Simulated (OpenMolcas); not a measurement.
**As2 (SMILES [As]#[As]) at TPSSh/ANO-RCC-VTZP (DKH3)**

Aim: the vertical ionisation energy of As2 at TPSSh/ANO-RCC-VTZP (DKH3), from 2 runs. 

Program for the calculation: OpenMolcas 26.06.

## Step 1: The structure to begin with

As2 has 2 atoms, charge 0, and is taken as a singlet. SMILES: `[As]#[As]`. The shape is that of a PBE0-D4/def2-TZVP optimisation.

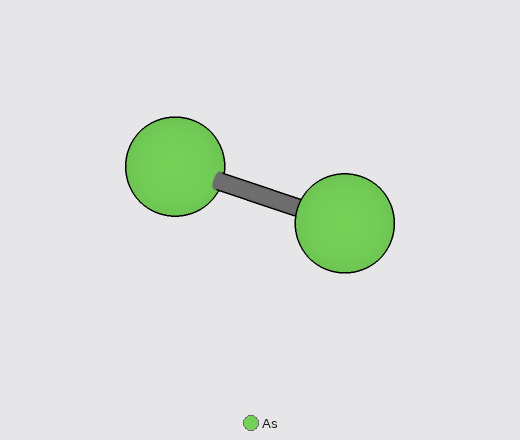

The structure, seen from a chosen angle (arsenic green).

## Step 2: A single-point energy at TPSSh/ANO-RCC-VTZP (DKH3)

job.input reads:

```
* As2 Kohn-Sham DFT
>>> EXPORT MOLCAS_PRINT=2

&gateway
  coord
  2
  bohr
  As     0.00000000     0.00000000     0.00468652
  As     0.00000000     0.00000000     3.95234329
  basis
  ANO-RCC-VTZP
  group
  NoSym

&seward
  relativistic
  R03O02
  expert

&scf
  ksdft
  HYB_MGGA_XC_TPSSH
  prorbitals
  1 1
```

Started as:

```bash
$ export MOLCAS_MEM=1860
$ pymolcas job.input > job.log
```

Log:

```text
--- Start Module: gateway ---

                                              &GATEWAY

                       available to each process: 1.9 GB of memory, 1 thread

++    Symmetry information:
      ---------------------

                    Character Table for C1

                             E
                    a        1  x, y, xy, Rz, z, xz, Ry, yz, Rx, I
--

++    Basis set information:
      ----------------------

      Basis set label: AS.ANO-RCC...6S5P3D1F.

      Electronic valence basis set:
      ------------------
      Associated Effective Charge  33.000000 au
      Associated Actual Charge     33.000000 au
      Nuclear Model: Point charge

      Shell  nPrim  nBasis  Cartesian Spherical Contaminant
         s      20       6        X
         p      17       5        X
         d      11       3                 X
         f       4       1                 X
--

++    Molecular structure info:
      -------------------------

                    ************************************************
                    **** Cartesian Coordinates / bohr, angstrom ****
                    ************************************************

     Center  Label                x              y              z                     x              y              z
        1      AS1              0.000000       0.000000       0.004687              0.000000       0.000000       0.002480
        2      AS2              0.000000       0.000000       3.952343              0.000000       0.000000       2.091490
--

            Nuclear Potential Energy            275.85984888 au

--- Stop Module: gateway /rc=_RC_ALL_IS_WELL_ ---

--- Start Module: seward ---

                                              &SEWARD

                       available to each process: 1.9 GB of memory, 1 thread

 ###############################################################################
 ###    WARNING:  EXPERT option is ON!                                       ###
 ###############################################################################
               SEWARD will generate:
                  Multipole Moment integrals up to order  2
                  Kinetic Energy integrals
                  Nuclear Attraction integrals (point charge)
                  One-Electron Hamiltonian integrals
                  Velocity integrals
                  Relativistic Douglas-Kroll-Hess integrals:
                    - Parametrization         : OPT
                    - DKH order of Hamiltonian: 3
                    - DKH order of Properties : 2
                         - multipole moment operators
                         - electric potential operators
                         - contact operators
                  Orbital angular momentum around (  0.0000   0.0000   1.9785 )
                  Velocity quadrupole around (  0.0000   0.0000   1.9785 )
                  Atomic mean-field integrals
                  Two-Electron Repulsion integrals

                   Integrals are discarded if absolute value <: 1.00E-14
                   Integral cutoff threshold is set to       <: 1.00E-16

            Nuclear Potential Energy            275.85984888 au

      Basis set specifications :
      Symmetry species         a
      Basis functions           86

--- Stop Module: seward /rc=_RC_ALL_IS_WELL_ ---
--- Module seward spent 9 seconds ---

--- Start Module: scf ---

                                                &SCF

                       available to each process: 1.9 GB of memory, 1 thread

 ###############################################################################
 ###     Minimized-density-differences option turned off!                    ###
 ###############################################################################
++    Input section:
      --------------

      Header of the integral files:

      Cartesian coordinates in angstrom:
      -----------------------------------------------------
      No.  Label        X            Y            Z
      -----------------------------------------------------
       1   AS1        0.00000000   0.00000000   0.00248000
       2   AS2        0.00000000   0.00000000   2.09149000
      -----------------------------------------------------
      Nuclear repulsion energy =  275.85984888
--

++    Orbital specifications:
      -----------------------

      Symmetry species               1
                                     a
      Frozen orbitals                0
      Occupied orbitals             33
      Secondary orbitals            53
      Deleted orbitals               0
      Total number of orbitals      86
      Number of basis functions     86
--

      Molecular charge                           0.000

      Numerical integration parameters
      --------------------------------
      Radial quadrature type:                         MHL
      Size of radial grid:                            75
      Lebedev angular grid:                           29
      Angular grid pruned with the crowding factor:  3.00E+00
                                 and fading factor:  6.00E+00
      Screening threshold for integral computation:   1.00E-11
      Radial quadrature accuracy:                     1.00E-25
      Maximum batch size:                             128
      AO values are stored on disk
      The same grid will be used for all iterations.

      DFT functional specifications
      -----------------------------
      Using Libxc version: 6.2.2
      Please cite the following reference:
      S. Lehtola, C. Steigemann, M. J.T. Oliveira, and M. A.L. Marques.,  SoftwareX 7, 1–5 (2018) doi:10.1016/j.softx.2017.11.002

      * TPSSh

++    Optimization specifications:
      ----------------------------

      SCF Algorithm: Conventional
      D(i)-D(i-1) density differences are used
      Number of density matrices in core                 5
      Maximum number of NDDO SCF iterations            400
      Maximum number of HF SCF iterations              400
      Threshold for SCF energy change             1.00E-09
      Threshold for density matrix                1.00E-04
      Threshold for Fock matrix                   1.50E-04
      Threshold for linear dependence             1.00E-09
      Threshold at which DIIS is turned on        1.50E-01
      Maximum depth in the DIIS procedure                5
      Maximum depth in the BFGS Hessian update          30
      Threshold at which QNR/C2DIIS is turned on  7.50E-02
      Threshold for Norm(delta) (QNR/C2DIIS)      1.00E-03
      All orbitals punched on: SCFORB
--

      Input vectors read from INPORB
      Orbital file label: *Guess orbitals

++ Convergence information
                                   [...]      iterations: Energy and convergence statistics

Iter     Tot. [...]      One-elec.       Two-elec.     Energy      Max Dij or  Max Fij      DNorm      TNorm      AccCon     Time
         Energy          Energy          Energy        Change      Delta Norm                                                in Sec.

 The total and one-electron energies are shifted by a value of      4000. a.u.

   1  -521.457643146 -2989.062738109  2191.745246084   0.00E+00    4.09E-01*   1.15E-01*    1.15E+01   4.57E+02   None         0.
   2  -521.515626481 -2999.750735585  2202.375260224  -5.80E-02*   9.65E-02*   5.02E-02*    1.88E+00   4.58E+02   EDIIS        0.
   3  -521.597653580 -2991.172877555  2193.715375095  -8.20E-02*   9.09E-03*   1.18E-02*    1.13E+00   4.57E+02   c2DIIS       0.
   4  -521.604636785 -2994.817590905  2197.353105241  -6.98E-03*   1.46E-02*   5.71E-03*    1.15E-01   4.57E+02   QNRc2DIIS    0.
   5  -521.604683715 -2993.038138893  2195.573606298  -4.69E-05*   8.18E-03*   4.81E-03*    6.37E-02   4.57E+02   QNRc2DIIS    0.
   6  -521.604934736 -2993.906204109  2196.441420493  -2.51E-04*   8.01E-04    2.45E-04*    3.12E-02   4.57E+02   QNRc2DIIS    0.
   7  -521.604935987 -2993.906459501  2196.441674634  -1.25E-06*   1.12E-04    4.27E-05     5.78E-03   4.57E+02   QNRc2DIIS    0.
   8  -521.604936015 -2993.903424155  2196.438639261  -2.73E-08*   4.65E-06    1.51E-06     7.47E-04   4.57E+02   QNRc2DIIS    0.
   9  -521.604936015 -2993.903317347  2196.438532453  -4.73E-11    2.23E-07    1.23E-07     5.11E-05   4.57E+02   QNRc2DIIS    0.

       Convergence after   9 Iterations
--

 *****************************************************************************************************************************
 *                                             SCF/KS-DFT Program, Final results                                             *
 *                                                       Final Results                                                       *
 *****************************************************************************************************************************

::    Total KS-DFT energy                           -4521.6049360147
      One-electron energy                           -6993.9033173466
      Two-electron energy                            2196.4385324525
      Nuclear repulsion energy                        275.8598488794
      Kinetic energy (interpolated)                  4813.0777272728
      Virial theorem                                    0.9394414951
      Total spin, S(S+1)                                0.0000000000
      Total spin, S                                     0.0000000000
      Max non-diagonal density matrix element           0.0000001787
      Max non-diagonal Fock matrix element              0.0000000177

      All orbitals with orbital energies smaller than  E(LUMO)+0.5 are printed

++    Molecular orbitals:
      -------------------

      Title: RKS-DFT orbitals

      Molecular orbitals for symmetry species 1: a

          Orbital            1         2         3         4         5         6         7         8         9        10
          Energy         -431.7659 -431.7659  -55.0720  -55.0720  -48.2298  -48.2298  -48.2298  -48.2298  -48.2281  -48.2281
          Occ. No.          2.0000    2.0000    2.0000    2.0000    2.0000    2.0000    2.0000    2.0000    2.0000    2.0000

          Orbital           11        12        13        14        15        16        17        18        19        20
          Energy           -7.1722   -7.1721   -5.0420   -5.0420   -5.0419   -5.0419   -5.0378   -5.0365   -1.5568   -1.5525
          Occ. No.          2.0000    2.0000    2.0000    2.0000    2.0000    2.0000    2.0000    2.0000    2.0000    2.0000

          Orbital           21        22        23        24        25        26        27        28        29        30
          Energy           -1.5525   -1.5517   -1.5517   -1.5517   -1.5517   -1.5456   -1.5456   -1.5412   -0.6571   -0.4799
          Occ. No.          2.0000    2.0000    2.0000    2.0000    2.0000    2.0000    2.0000    2.0000    2.0000    2.0000

          Orbital           31        32        33        34        35        36        37        38        39        40
          Energy           -0.2674   -0.2560   -0.2560   -0.1128   -0.1128    0.0028    0.0530    0.0530    0.0632    0.0931
          Occ. No.          2.0000    2.0000    2.0000    0.0000    0.0000    0.0000    0.0000    0.0000    0.0000    0.0000

          Orbital           41        42        43        44        45        46        47        48        49        50
          Energy            0.1028    0.1097    0.1097    0.1502    0.1502    0.2065    0.2065    0.2881    0.2881    0.3119
          Occ. No.          0.0000    0.0000    0.0000    0.0000    0.0000    0.0000    0.0000    0.0000    0.0000    0.0000

          Orbital           51
          Energy            0.3678
          Occ. No.          0.0000

--

++    Molecular charges:
      ------------------

      Mulliken charges per centre and basis function type
      ---------------------------------------------------

                AS1     AS2
      1s       2.0000  2.0000
      2s       2.0003  2.0003
      2px      2.0000  2.0000
      2pz      2.0000  2.0000
      2py      2.0000  2.0000
      3s       2.0038  2.0038
      3px      1.9999  1.9999
      3pz      1.9981  1.9981
      3py      1.9999  1.9999
      4s       1.8257  1.8257
      3d2+     1.9995  1.9995
      3d1+     1.9991  1.9991
      3d0      1.9973  1.9973
      3d1-     1.9991  1.9991
      3d2-     1.9995  1.9995
      4px      0.9751  0.9751
      4pz      1.0870  1.0870
      4py      0.9751  0.9751
      5s       0.0191  0.0191
      4d2+     0.0004  0.0004
      4d1+     0.0280  0.0280
      4d0      0.0334  0.0334
      4d1-     0.0280  0.0280
      4d2-     0.0004  0.0004
      5px     -0.0089 -0.0089
      5pz      0.0280  0.0280
      5py     -0.0089 -0.0089
      6s       0.0020  0.0020
      4f3+     0.0000  0.0000
      4f2+     0.0000  0.0000
      4f1+     0.0059  0.0059
      4f0      0.0047  0.0047
      4f1-     0.0059  0.0059
      4f2-     0.0000  0.0000
      4f3-     0.0000  0.0000
      5d2+     0.0001  0.0001
      5d1+     0.0012  0.0012
      5d0      0.0061  0.0061
      5d1-     0.0012  0.0012
      5d2-     0.0001  0.0001
      6px     -0.0003 -0.0003
      6pz     -0.0055 -0.0055
      6py     -0.0003 -0.0003
      Total   33.0000 33.0000

      N-E      0.0000 -0.0000

      Total electronic charge=   66.000000

      Total            charge=   -0.000000
--

++    Static properties:
      ------------------

      LoProp Charges per center

                   AS1      AS2
      Nuclear     33.0000  33.0000
      Electronic -33.0000 -33.0000

      Total        0.0000  -0.0000
--

++    Natural Bond Order analysis
      ---------------------------
      Based on LoProp computed density
      -------------------------------------------------------------------------------------
      Atom A       Atom B       Bond Order
        AS1          AS2            0.779
      -------------------------------------------------------------------------------------
      NBO located      1.558 electrons involved in    1 bonds.
      NBO located      1.011 non-bonded electrons on atom AS1
      NBO located      1.003 non-bonded electrons on atom AS1
      NBO located      0.998 non-bonded electrons on atom AS1
      NBO located      1.000 non-bonded electrons on atom AS1
      NBO located      1.000 non-bonded electrons on atom AS1
      NBO located      1.000 non-bonded electrons on atom AS1
      NBO located      1.001 non-bonded electrons on atom AS1
      NBO located      1.001 non-bonded electrons on atom AS1
      NBO located      1.001 non-bonded electrons on atom AS1
      NBO located      1.001 non-bonded electrons on atom AS1
      NBO located      1.000 non-bonded electrons on atom AS1
      NBO located      1.000 non-bonded electrons on atom AS1
      NBO located      1.000 non-bonded electrons on atom AS1
      NBO located      1.000 non-bonded electrons on atom AS1
      NBO located      1.011 non-bonded electrons on atom AS2
      NBO located      1.003 non-bonded electrons on atom AS2
      NBO located      0.998 non-bonded electrons on atom AS2
      NBO located      1.000 non-bonded electrons on atom AS2
      NBO located      1.000 non-bonded electrons on atom AS2
      NBO located      1.000 non-bonded electrons on atom AS2
      NBO located      1.001 non-bonded electrons on atom AS2
      NBO located      1.001 non-bonded electrons on atom AS2
      NBO located      1.001 non-bonded electrons on atom AS2
      NBO located      1.001 non-bonded electrons on atom AS2
      NBO located      1.000 non-bonded electrons on atom AS2
      NBO located      1.000 non-bonded electrons on atom AS2
      NBO located      1.000 non-bonded electrons on atom AS2
      NBO located      1.000 non-bonded electrons on atom AS2
      The remaining    4.207 electrons are to be considered as diffuse
--

++    Molecular properties:
      ---------------------

      Charge (e):
                      =   -0.0000
      Dipole Moment (debye):
      Origin of the operator (angstrom)=    0.0000    0.0000    1.0470
                   X=  2.0585E-11               Y= -2.1024E-11               Z= -1.7131E-06           Total=  1.7131E-06
      Quadrupole Moment (debye*angstrom):
      Origin of the operator (angstrom)=    0.0000    0.0000    1.0470
                  XX= -3.5245E+01              XY=  1.8864E-11              XZ= -1.3777E-11              YY= -3.5245E+01
                  YZ=  3.1801E-11              ZZ= -3.4180E+01
      In traceless form (debye*angstrom)
                  XX= -5.3251E-01              XY=  2.8297E-11              XZ= -2.0666E-11              YY= -5.3251E-01
                  YZ=  4.7701E-11              ZZ=  1.0650E+00
--

--- Stop Module: scf /rc=_RC_ALL_IS_WELL_ ---
--- Module scf spent 3 seconds ---

.##################.
.# Happy landing! #.
.##################.

    Timing: Wall=13.41 User=12.22 System=1.16
```

Wall time 14 s (1 thread of Arm Neoverse V2, shared host); peak memory 0.52 GiB.

[end of part 1 of 2]
